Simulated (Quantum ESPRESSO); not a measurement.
# LiF (Griceite): zone-centre phonons, part 2 of 2

Aim: the zone-centre modes of LiF (Griceite).

Quantum ESPRESSO 7.5; DFT LDA, scalar-relativistic, plane waves, PseudoDojo norm-conserving pseudopotentials.

So far. Step 2 (A probe with smearing): A gap of 8.9 eV opens on this mesh, so the crystal is taken as an insulator; the start stands at -6.7 GPa. Step 4 (Self-consistent run for the response): The cell stands at -0.016 GPa, close enough for phonons. The relaxed cell has a = 3.905 Å (conventional setting).

## 5. Zone-centre response

At q = 0 one unit cell holds all displacements; symmetry groups them into irreducible representations that are solved one by one. The response to a field gives ε∞ and the Born charges, which polar modes need.

Contents of ph.in:

```
phonons
&inputph
   prefix = 'x'
   outdir = './tmp'
   fildyn = 'g.dyn'
   tr2_ph = 1.0d-18
   epsil = .true.
/
0.000000000000 0.000000000000 0.000000000000
```

Started as:

```console
OMP_NUM_THREADS=1 mpirun -n 4 ph.x -nk 4 -in ph.in > ph.out
```

Log:

```text
[banners, grids, parts of the stress and lines that vanish by symmetry left out]
[banner, memory and clock lines left out]
Program PHONON v.7.5

     ./tmp/x.save/

     IMPORTANT: XC functional enforced from input :
     Exchange-correlation= PW
                           (   1   4   0   0   0   0   0)
     Any further DFT definition will be discarded
     Please, verify this is what you really want

     G-vector sticks info

     Reading collected, re-writing distributed wavefunctions in ./tmp/

     Number and degeneracy of irreps per q-point
       N         xq(1)         xq(2)         xq(3)   N irreps
       1   0.000000000   0.000000000   0.000000000       2
        3   3

     Calculation of q =    0.0000000   0.0000000   0.0000000

     phonons

     bravais-lattice index     =            0
     lattice parameter (alat)  =       5.2180  a.u.
     unit-cell volume          =     100.4585 (a.u.)^3
     number of atoms/cell      =            2
     number of atomic types    =            2
     kinetic-energy cut-off    =      84.0000  Ry
     charge density cut-off    =     336.0000  Ry
     convergence threshold     =      1.0E-18
     beta                      =       0.7000
     number of iterations used =            4
     Exchange-correlation= PW
                           (   1   4   0   0   0   0   0)

     celldm(1)=    5.21796  celldm(2)=    0.00000  celldm(3)=    0.00000
     celldm(4)=    0.00000  celldm(5)=    0.00000  celldm(6)=    0.00000

     crystal axes: (cart. coord. in units of alat)
               a(1) = (  0.0000  0.7071  0.7071 )
               a(2) = (  0.7071  0.0000  0.7071 )
               a(3) = (  0.7071  0.7071  0.0000 )

     reciprocal axes: (cart. coord. in units 2 pi/alat)
               b(1) = ( -0.7071  0.7071  0.7071 )
               b(2) = (  0.7071 -0.7071  0.7071 )
               b(3) = (  0.7071  0.7071 -0.7071 )

     Atoms inside the unit cell:

     Cartesian axes

     site n.  atom      mass           positions (alat units)
        1  Li      6.9400   tau(    1) = (    0.00000    0.00000    0.00000  )
        2  F      18.9984   tau(    2) = (    0.70711    0.70711    0.70711  )

     Computing dynamical matrix for
                    q = (   0.0000000   0.0000000   0.0000000 )

     49 Sym.Ops. (with q -> -q+G )

     G cutoff =  231.7291  (  10417 G-vectors)     FFT grid: ( 32, 32, 32)
     number of k points=    29
                       cart. coord. in units 2pi/alat
        k(    1) = (   0.0000000   0.0000000   0.0000000), wk =   0.0039062
        k(    2) = (   0.0883883   0.0883883  -0.0883883), wk =   0.0312500
        k(    3) = (   0.1767767   0.1767767  -0.1767767), wk =   0.0312500
        [... further k-points left out ...]

     PseudoPot. # 1 for Li read from file:
     ./pseudo/Li.upf
     Pseudo is Norm-conserving, Zval =  3.0
     Using radial grid of 1944 points,  4 beta functions with:
                l(1) =   0
                l(2) =   0
                l(3) =   1
                l(4) =   1

     PseudoPot. # 2 for F  read from file:
     ./pseudo/F.upf
     Pseudo is Norm-conserving + core correction, Zval =  7.0
     Using radial grid of  824 points,  5 beta functions with:
                l(1) =   0
                l(2) =   0
                l(3) =   1
                l(4) =   1
                l(5) =   2

     Mode symmetry, O_h (m-3m)  point group:

     Electric field:
     Dielectric constant
     Born effective charges as d Force / d E

     Atomic displacements:
     There are    2 irreducible representations

     Representation     1      3 modes -  To be done

     Representation     2      3 modes -  To be done

     Alpha used in Ewald sum =   2.8000

     Electric Fields Calculation

      iter #   1   av.it.:   5.7
      thresh= 1.000E-02 alpha_mix =  0.700 |ddv_scf|^2 =  1.214E-08

      iter #   2   av.it.:  10.0
      thresh= 1.102E-05 alpha_mix =  0.700 |ddv_scf|^2 =  1.804E-10

      iter #   3   av.it.:   9.9
      thresh= 1.343E-06 alpha_mix =  0.700 |ddv_scf|^2 =  9.055E-12

      iter #   4   av.it.:   9.9
      thresh= 3.009E-07 alpha_mix =  0.700 |ddv_scf|^2 =  1.169E-13

      iter #   5   av.it.:  10.0
      thresh= 3.419E-08 alpha_mix =  0.700 |ddv_scf|^2 =  1.396E-16

      iter #   6   av.it.:  10.1
      thresh= 1.181E-09 alpha_mix =  0.700 |ddv_scf|^2 =  1.144E-19

     End of electric fields calculation

          Dielectric constant in cartesian axis

          (       2.113504055       0.000000000      -0.000000000 )
          (       0.000000000       2.113504055       0.000000000 )
          (       0.000000000       0.000000000       2.113504055 )

          Effective charges (d Force / dE) in cartesian axis without acoustic sum rule applied (asr)

           atom    1  Li    Mean Z*:        1.04182
      Ex  (        1.04182        0.00000       -0.00000 )
      Ey  (        0.00000        1.04182       -0.00000 )
      Ez  (        0.00000       -0.00000        1.04182 )
           atom    2  F     Mean Z*:       -1.04144
      Ex  (       -1.04144        0.00000       -0.00000 )
      Ey  (        0.00000       -1.04144        0.00000 )
      Ez  (       -0.00000        0.00000       -1.04144 )

          Effective charges Sum: Mean:        0.00038
              0.00038        0.00000       -0.00000
              0.00000        0.00038        0.00000
             -0.00000        0.00000        0.00038

          Effective charges (d Force / dE) in cartesian axis with asr applied:
           atom    1  Li    Mean Z*:        1.04163
      E*x (        1.04163       -0.00000       -0.00000 )
      E*y (       -0.00000        1.04163       -0.00000 )
      E*z (        0.00000       -0.00000        1.04163 )
           atom    2  F     Mean Z*:       -1.04163
      E*x (       -1.04163        0.00000        0.00000 )
      E*y (        0.00000       -1.04163        0.00000 )
      E*z (       -0.00000        0.00000       -1.04163 )

     Representation #   1 modes #   1   2   3

     Self-consistent Calculation

      iter #   1   av.it.:   6.8
      thresh= 1.000E-02 alpha_mix =  0.700 |ddv_scf|^2 =  2.707E-06

      iter #   2   av.it.:  10.4
      thresh= 1.645E-04 alpha_mix =  0.700 |ddv_scf|^2 =  2.541E-09

      iter #   3   av.it.:  10.5
      thresh= 5.041E-06 alpha_mix =  0.700 |ddv_scf|^2 =  1.800E-10

      iter #   4   av.it.:  10.7
      thresh= 1.342E-06 alpha_mix =  0.700 |ddv_scf|^2 =  1.208E-12

      iter #   5   av.it.:  10.3
      thresh= 1.099E-07 alpha_mix =  0.700 |ddv_scf|^2 =  3.262E-15

      iter #   6   av.it.:  10.4
      thresh= 5.712E-09 alpha_mix =  0.700 |ddv_scf|^2 =  1.155E-17

      iter #   7   av.it.:  10.2
      thresh= 3.398E-10 alpha_mix =  0.700 |ddv_scf|^2 =  3.873E-19

     End of self-consistent calculation

     Convergence has been achieved

     Representation #   2 modes #   4   5   6

     Self-consistent Calculation

      iter #   1   av.it.:   5.0
      thresh= 1.000E-02 alpha_mix =  0.700 |ddv_scf|^2 =  2.768E-07

      iter #   2   av.it.:   9.7
      thresh= 5.261E-05 alpha_mix =  0.700 |ddv_scf|^2 =  9.466E-09

      iter #   3   av.it.:  10.2
      thresh= 9.729E-06 alpha_mix =  0.700 |ddv_scf|^2 =  1.235E-11

      iter #   4   av.it.:  10.5
      thresh= 3.515E-07 alpha_mix =  0.700 |ddv_scf|^2 =  4.212E-13

      iter #   5   av.it.:  10.4
      thresh= 6.490E-08 alpha_mix =  0.700 |ddv_scf|^2 =  2.537E-15

      iter #   6   av.it.:  10.7
      thresh= 5.036E-09 alpha_mix =  0.700 |ddv_scf|^2 =  1.603E-18

      iter #   7   av.it.:  10.5
      thresh= 1.266E-10 alpha_mix =  0.700 |ddv_scf|^2 =  1.273E-19

     End of self-consistent calculation

     Convergence has been achieved

     Number of q in the star =    1
     List of q in the star:
          1   0.000000000   0.000000000   0.000000000

          Dielectric constant in cartesian axis

          (       2.113504055       0.000000000      -0.000000000 )
          (       0.000000000       2.113504055       0.000000000 )
          (       0.000000000       0.000000000       2.113504055 )

          Effective charges (d Force / dE) in cartesian axis without acoustic sum rule applied (asr)

           atom    1  Li    Mean Z*:        1.04182
      Ex  (        1.04182        0.00000       -0.00000 )
      Ey  (        0.00000        1.04182       -0.00000 )
      Ez  (        0.00000       -0.00000        1.04182 )
           atom    2  F     Mean Z*:       -1.04144
      Ex  (       -1.04144        0.00000       -0.00000 )
      Ey  (        0.00000       -1.04144        0.00000 )
      Ez  (       -0.00000        0.00000       -1.04144 )

          Effective charges Sum: Mean:        0.00038
              0.00038        0.00000       -0.00000
              0.00000        0.00038        0.00000
             -0.00000        0.00000        0.00038

          Effective charges (d Force / dE) in cartesian axis with asr applied:
           atom    1  Li    Mean Z*:        1.04163
      E*x (        1.04163       -0.00000       -0.00000 )
      E*y (       -0.00000        1.04163       -0.00000 )
      E*z (        0.00000       -0.00000        1.04163 )
           atom    2  F     Mean Z*:       -1.04163
      E*x (       -1.04163        0.00000        0.00000 )
      E*y (        0.00000       -1.04163        0.00000 )
      E*z (       -0.00000        0.00000       -1.04163 )

     Diagonalizing the dynamical matrix

     q = (    0.000000000   0.000000000   0.000000000 )

 **************************************************************************
     freq (    1) =       0.099490 [THz] =       3.318617 [cm-1]
     freq (    2) =       0.099490 [THz] =       3.318617 [cm-1]
     freq (    3) =       0.099490 [THz] =       3.318617 [cm-1]
     freq (    4) =      10.278650 [THz] =     342.858854 [cm-1]
     freq (    5) =      10.278650 [THz] =     342.858854 [cm-1]
     freq (    6) =      10.278650 [THz] =     342.858854 [cm-1]
 **************************************************************************

     Mode symmetry, O_h (m-3m)  point group:

     freq (   1-   3) =          3.3  [cm-1]   --> T_1u G_15  G_4- I
     freq (   4-   6) =        342.9  [cm-1]   --> T_1u G_15  G_4- I
```

Elapsed: 67 s, on 4 MPI ranks of Intel Xeon at 2.50GHz (Skylake/Cascade Lake), shared host.

Numbers from this step:

* miss of the charge sum rule: 3.80e-4 e
* largest acoustic frequency at the zone centre before the sum rule: 3.32 cm⁻¹
* highest optical zone-centre mode (no LO-TO term): 342.9 cm⁻¹
* lowest optical zone-centre mode: 342.9 cm⁻¹
* mean high-frequency dielectric constant: 2.114
* largest Born charge in size (third of the trace): 1.042 e

Born charge (rows field, columns displacement), before the sum rule (e), principal values of the symmetric part by kind of site:

```csv
atom,atoms with these values,low,middle,high,mean
Li1,1,1.04,1.04,1.04,1.04
F2,1,-1.04,-1.04,-1.04,-1.04
```

In full for F2:

```
-1.04  0.00  0.00
 0.00 -1.04  0.00
 0.00  0.00 -1.04
```

High-frequency dielectric tensor:

```
2.11 0.00 0.00
0.00 2.11 0.00
0.00 0.00 2.11
```

The acoustic modes at Γ come out as far as 3.3 cm⁻¹ from zero, where they should vanish, a small numerical error; the Born charges miss their sum rule by 3.8e-4 e, which is good.

## 6. Zone-centre analysis

A rigid shift of the crystal must cost nothing, but grids and finite bases break this; the acoustic sum rule is imposed before the matrix is diagonalised again. With Born charges the intensities follow, and the static dielectric tensor.

Contents of dynmat.in:

```
&input
   fildyn = 'g.dyn'
   asr = 'simple'
   fileig = 'dynmat.eig'
   lperm = .true.
/
```

Started as:

```console
dynmat.x -in dynmat.in > dynmat.out
```

Log:

```text
[banner, memory and clock lines left out]
Program DYNMAT v.7.5

     Reading Dynamical Matrix from file g.dyn
     ...Force constants read
     ...epsilon and Z* read
     A direction for q was not specified:TO-LO splitting will be absent

     Polarizability (A^3 units)
     multiply by 0.729305 for Clausius-Mossotti correction
         1.319083    0.000000    0.000000
         0.000000    1.319083    0.000000
        -0.000000    0.000000    1.319083

     IR activities are in (D/A)^2/amu units

# mode   [cm-1]    [THz]      IR
    1     -0.00   -0.0000    0.0000
    2      0.00    0.0000    0.0000
    3      0.00    0.0000    0.0000
    4    342.86   10.2785    4.9245
    5    342.86   10.2785    4.9245
    6    342.86   10.2785    4.9245

Electronic dielectric permittivity tensor (relative, adimensional)
         2.113504    0.000000    0.000000
         0.000000    2.113504    0.000000
        -0.000000    0.000000    2.113504

 ... with zone-center polar mode contributions
         8.115624   -0.000000    0.000000
        -0.000000    8.115624    0.000000
         0.000000    0.000000    8.115624
```

The job ended after 0.84 s (1 thread).

Numbers from this step:

* mean static dielectric constant: 8.116

Unit eigenvectors of the mass-weighted matrix after the sum rule; no LO-TO term. Modes at Γ, with each element's share of the kinetic energy:

```csv
mode,frequency (cm⁻¹),symmetry,Li %,F %
1,0.0,acoustic,27,73
2,0.0,acoustic,27,73
3,0.0,acoustic,27,73
4,342.9,T1u,73,27
5,342.9,T1u,73,27
6,342.9,T1u,73,27
```

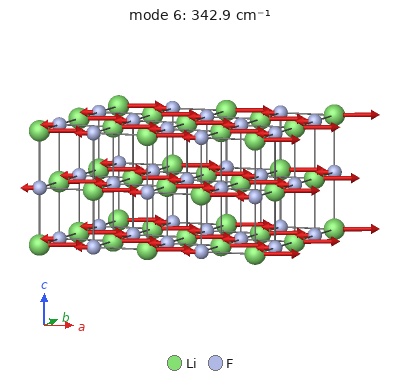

Displacement patterns of mode 6 at Γ; arrows are exaggerated. 2×2×1 conventional cells are drawn. Some periodic images of atoms are drawn too.

Degenerate modes summed, no LO-TO term. Lines of the infrared spectrum (strongest = 100):

```csv
position (cm⁻¹),lines merged,label,"IR intensity, relative"
343,3,T1u,100
```

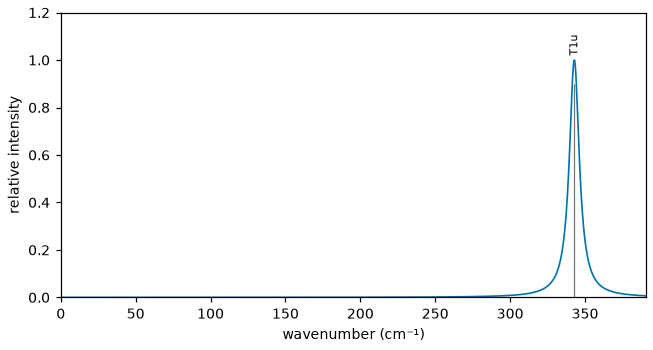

The infrared spectrum, broadened with Lorentzians of width 8 cm⁻¹; bars mark the lines.

Static dielectric tensor (ions relaxed, fixed cell):

```
8.12 0.00 0.00
0.00 8.12 0.00
0.00 0.00 8.12
```

The rule moves no optical mode by more than 0.1 cm⁻¹.

## 7. Modes along a direction of q (1 0 0)

A longitudinal polar mode sets up a macroscopic field that stiffens it; the term hangs on the direction from which q goes to zero.

Contents of dynmat.in:

```
&input
   fildyn = 'g.dyn'
   asr = 'simple'
   fileig = 'dynmat.eig'
   q(1) = 1.0
   q(2) = 0.0
   q(3) = 0.0
/
```

Started as:

```console
dynmat.x -in dynmat.in > dynmat.out
```

Log:

```text
[banner, memory and clock lines left out]
Program DYNMAT v.7.5

     Reading Dynamical Matrix from file g.dyn
     ...Force constants read
     ...epsilon and Z* read

     Polarizability (A^3 units)
     multiply by 0.729305 for Clausius-Mossotti correction
         1.319083    0.000000    0.000000
         0.000000    1.319083    0.000000
        -0.000000    0.000000    1.319083

     IR activities are in (D/A)^2/amu units

# mode   [cm-1]    [THz]      IR
    1     -0.00   -0.0000    0.0000
    2      0.00    0.0000    0.0000
    3      0.00    0.0000    0.0000
    4    342.86   10.2785    4.9245
    5    342.86   10.2785    4.9245
    6    671.85   20.1414    4.9245
```

Run time: 1.3 s. Hardware: 1 thread.

This step gave:

- highest mode moved by the LO-TO term: 671.9 cm⁻¹

Zone-centre frequencies as printed; negative means imaginary. Modes:

```csv
mode,frequency (cm⁻¹)
1,0
2,0
3,0
4,342.9
5,342.9
6,671.9
```

The field moves one mode, from 343 to 672 cm⁻¹; the others stay.

## 8. Summary of results

| Quantity | Value |
| --- | --- |
| space group after relaxation | Fm-3m |
| volume per atom | 7.44 Å³ |
| gap on the k-mesh | 9.75 eV |
| highest optical zone-centre mode (no LO-TO term) | 342.9 cm⁻¹ |
| highest mode moved by the LO-TO term | 671.9 cm⁻¹ |
| mean high-frequency dielectric constant | 2.11 |
| largest Born charge in size (third of the trace) | 1.04 e |
| mean static dielectric constant | 8.12 |
| imaginary optical modes at the zone centre (no q mesh in this session) | none |

What this shows: At the LDA level the optical modes of LiF (Griceite) at the zone centre (no LO-TO term) lie at 343 cm⁻¹. Along the directions run, the highest mode that the macroscopic field moves lies at 672 cm⁻¹. Lattice motion raises the mean dielectric constant from 2.114 to 8.116. The Born charge of Li is 1.042 e against a formal charge of +1, close to the ionic value. The Lyddane-Sachs-Teller relation holds: (ωLO/ωTO)² is 3.84 and ε₀/ε∞ is 3.84. Left out of this account: PBE with PseudoDojo NC, since it is gradient-corrected and no frozen-mode check or second program bears its response out; PBEsol with PseudoDojo NC, since it is gradient-corrected and no frozen-mode check or second program bears its response out. What is said of the levels holds for those shown. These are harmonic frequencies at zero temperature: anharmonic shifts and linewidths and thermal expansion are left out.

[Host names and launcher messages were left out of these logs when they were recorded.]

[Logs are printed without paths, hosts, clocks, repeated set-up lines and the standing remarks that a program may print on its own settings, such as how far it seeks lower states.]

[Hosts, paths, dates, database ids (printed as entryN), source tags and the programs' standing remarks are cut or masked in the printed files.]
